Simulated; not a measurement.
# Real and imaginary parts of ε for SnSe₂

SnSe₂ (space group P3̄m1, No. 164), with a = 3.811 Å and c = 6.136 Å. The program computed the response with r²SCAN, for independent particles, on a mesh of 12 × 12 × 6 k-points, with Gaussian lines of 0.67 eV full width.

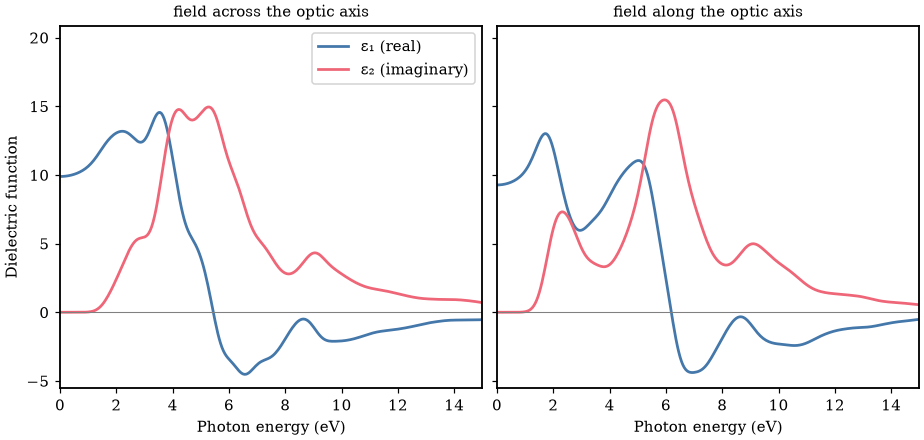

The curve of ε₁ starts from ε∞ = 9.89 with the field across the optic axis, which gives a refractive index of 3.14 for light well below the gap. ε₂ is largest at 5.3 eV, where it reaches 14.9, with a further clear peak at 9.0 eV. ε₁ turns negative at 5.4 eV. With the field along the optic axis, ε₁ starts from 9.27 (an index of 3.04). ε₂ is largest at 6.0 eV, where it reaches 15.5, with further clear peaks at 2.3 and 9.1 eV. ε₁ turns negative at 6.2 eV. The smallest vertical gap on the mesh is 1.54 eV.

Small bumps, above all near the onset, can be left over from the k-mesh. Excitons are missing, so measured absorption is stronger near its onset. Local fields are left out too. The smallest gap of all, 1.10 eV on the mesh, is indirect; the weak absorption that sets in there needs phonons and is missing here. r²SCAN as a rule gives too small gaps, so direct absorption probably starts at a higher energy in the real crystal. Spin–orbit coupling, sizeable for Sn, isn't included.

Run time: 84 s on 4 threads of Arm Neoverse V2, shared host (SCF and optical response, r2SCAN, SnSe2, 3 atoms, k-mesh 7×7×4, cutoff 500 eV, dense mesh 12×12×6).
